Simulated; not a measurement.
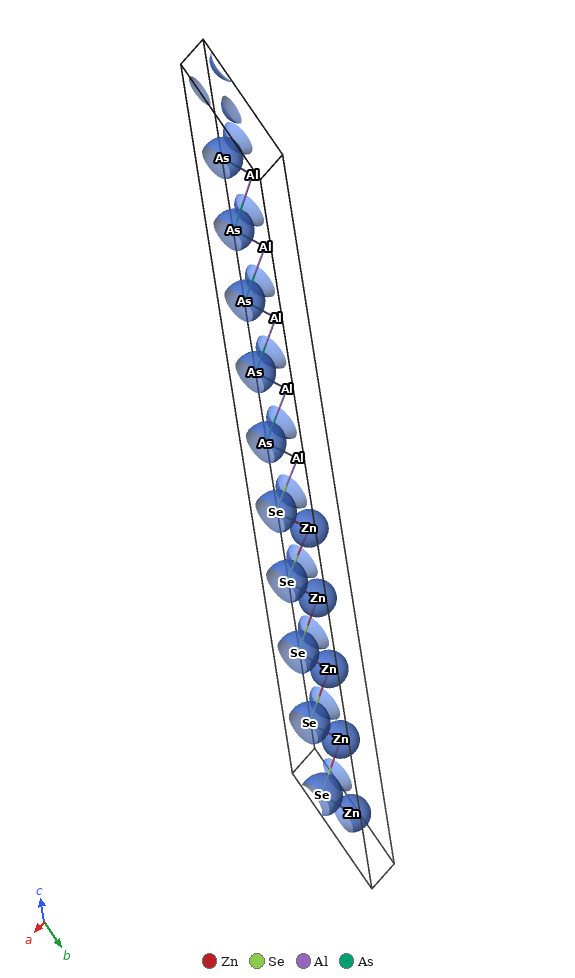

Figure 1: AlZnAsSe (interface cell). Isosurface of the valence electron density at 0.8 e/Å³ (blue), seen slightly off an axis. Sticks mark near contacts.

All numbers below come from DFT PBEsol, scalar-relativistic, plane waves, PAW.

Core electrons are frozen (PAW), and the valence fields are smoothed inside the atomic spheres.

```
CELL_PARAMETERS angstrom
3.98327 0.00000 -0.00011
0.00000 5.63320 -0.00009
19.91583 -28.16569 20.02855
ATOMIC_POSITIONS crystal
Zn 0.39360 0.60731 0.02129
Se 0.87217 0.37002 0.02557
Zn 0.37729 0.60569 0.12455
Se 0.87790 0.35634 0.12443
Zn 0.38125 0.60367 0.22375
Se 0.88125 0.35380 0.22375
Zn 0.38521 0.59771 0.32295
Se 0.88461 0.34956 0.32307
Zn 0.36890 0.63194 0.42621
Se 0.89033 0.35178 0.42193
Al 0.37755 0.62668 0.52448
As 0.89066 0.36659 0.52186
Al 0.38480 0.63124 0.62303
As 0.88583 0.37755 0.62283
Al 0.38125 0.63331 0.72375
As 0.88125 0.38132 0.72375
Al 0.37770 0.63840 0.82447
As 0.87667 0.38675 0.82467
Al 0.38495 0.61934 0.92302
As 0.87184 0.38548 0.92564
```

> How is the density connected at this value?

At this value the density breaks into separate islands; it holds about 70 % of the electrons treated as valence. It bridges none of the near contacts. It is pinched off along the sampled Zn–As (2.40 Å), Al–As (2.43 Å), Zn–Se (2.43 Å) and Al–Se (2.45 Å) contacts. On the grid the lowest density along these lines, outside the cores, is 0.47 e/Å³ (Zn–As, 2.40 Å), 0.37 e/Å³ (Al–As, 2.43 Å), 0.44 e/Å³ (Zn–Se, 2.43 Å) and 0.33 e/Å³ (Al–Se, 2.45 Å).

> Metal or insulator at this level of theory?

It is gapped, with a Kohn–Sham gap of 1.3 eV on the k-point mesh, an upper bound to the gap of this method.

The PBEsol cell relaxation behind this (20 atoms in its input) needed 3.5 min on 2 threads of Intel Xeon 6975P-C (Granite Rapids), with a peak memory of 1.6 GiB. Command: `dft run input.yaml --threads 2 --pin off --max-ram 5120MiB --backend cpu --events-out ev --progress --plain --runs-dir out`. The host was shared, so the time is rough. The program was a development build.
